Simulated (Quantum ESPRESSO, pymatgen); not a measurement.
# The cell of SnO₂ by six functionals, against the measured one

Cassiterite (SnO₂) in the tetragonal space group P4₂/mnm, a = 4.736 Å and c = 3.187 Å, as measured (doi:10.1107/S0108768110011845). The cell and the atoms were relaxed at zero pressure with six functionals in Quantum ESPRESSO.

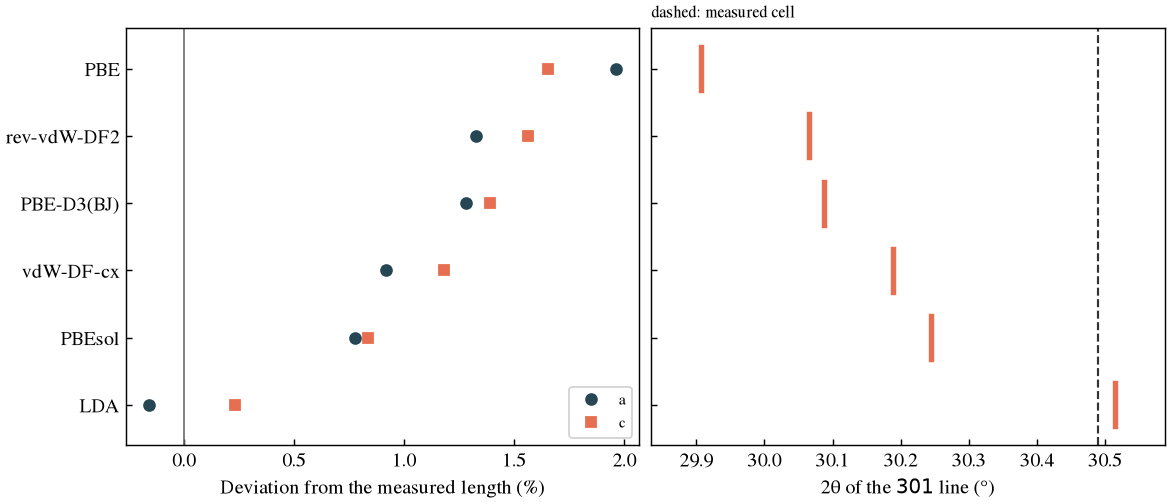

The volume deviates by −0.1 % with LDA, the smallest cell, to +5.7 % with PBE, the largest. LDA, PBEsol and PBE follow in their usual order: LDA binds most strongly, PBE least. The dispersion correction in PBE-D3(BJ) makes the cell's volume 1.6 % smaller than with PBE alone. In a powder pattern that matters: with X-rays of 0.7439 Å the (301) line stands at 30.49° for the measured cell and between 29.91° and 30.51° for the computed ones. The computed cells leave out thermal expansion and zero-point motion, which usually make a real cell slightly larger; the temperature of the measurement isn't recorded.

| functional | a (Å) | c (Å) | volume (%) |
| --- | --- | --- | --- |
| measured | 4.736 | 3.187 |  |
| LDA | 4.728 | 3.195 | −0.1 |
| PBEsol | 4.772 | 3.214 | +2.4 |
| vdW-DF-cx | 4.779 | 3.225 | +3.0 |
| PBE-D3(BJ) | 4.796 | 3.232 | +4.0 |
| rev-vdW-DF2 | 4.799 | 3.237 | +4.3 |
| PBE | 4.829 | 3.240 | +5.7 |

Wall times of the underlying runs (SnO2), on shared hosts:

| program | run | level | atoms | k-mesh | cutoff | hardware | wall time |
| --- | --- | --- | --- | --- | --- | --- | --- |
| pymatgen | X-ray powder pattern | – | – | – | – | 4 threads of Arm Neoverse N1 | 2.5 s |
| Quantum ESPRESSO's pw.x | cell relaxation | PBE | 6 | 6×6×8 | 544.2 eV | 4 MPI ranks of Arm Neoverse N1 | 3.3 min |
| Quantum ESPRESSO's pw.x | cell relaxation | PBEsol | 6 | 6×6×8 | 544.2 eV | 4 MPI ranks of Arm Neoverse N1 | 2.7 min |
| Quantum ESPRESSO's pw.x | cell relaxation | LDA | 6 | 6×6×8 | 544.2 eV | 4 MPI ranks of Arm Neoverse N1 | 2.6 min |
| Quantum ESPRESSO's pw.x | cell relaxation | PBE-D3(BJ) | 6 | 6×6×8 | 544.2 eV | 4 MPI ranks of Arm Neoverse N1 | 2.7 min |
| Quantum ESPRESSO's pw.x | cell relaxation | vdW-DF-cx | 6 | 6×6×8 | 544.2 eV | 4 MPI ranks of Arm Neoverse N1 | 3.9 min |
| Quantum ESPRESSO's pw.x | cell relaxation | rev-vdW-DF2 | 6 | 6×6×8 | 544.2 eV | 4 MPI ranks of Arm Neoverse N1 | 3.8 min |

[This study's Quantum ESPRESSO runs used version 7.5.]
